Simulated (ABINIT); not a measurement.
# The band structure of SiC

Moissanite 3C (SiC) (space group F4̄3m, No. 216), a = 4.358 Å. The bands below were taken from a PBE calculation by ABINIT (a plane-wave cutoff of 1007 eV). Dots are the computed points. Zero is the top of the valence band.

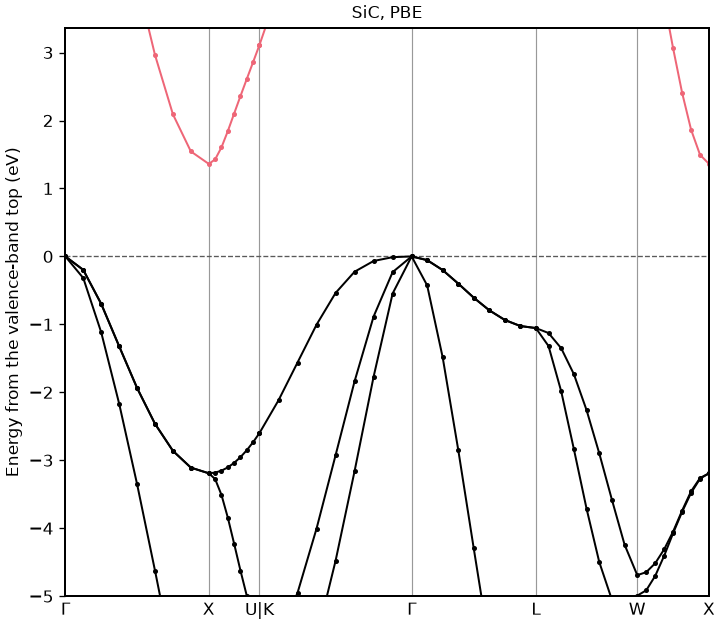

## Questions

1. Where on the path does the valence band peak?
2. Where does the lowest empty state lie?
3. Is the gap on this path direct, and how large is it?

## Answers

1. At Γ.
2. At X.
3. Indirect, 1.36 eV; the smallest vertical gap is 4.55 eV.

PBE as a rule gives too small a gap, so the measured one is probably larger.

Wall times in the study that this comes from, which may hold more runs than are used here (ABINIT, PBE, SiC, 2 atoms, cutoff 37 Ha), all on 1 thread of Arm Neoverse V2, shared host:

| run | k-mesh | wall time |
| --- | --- | --- |
| SCF | 8×8×8 | 8.4 s |
| bands | – | 7.8 s |

Each time is that of one step. Some steps read the files of earlier runs, which need not all be listed here.
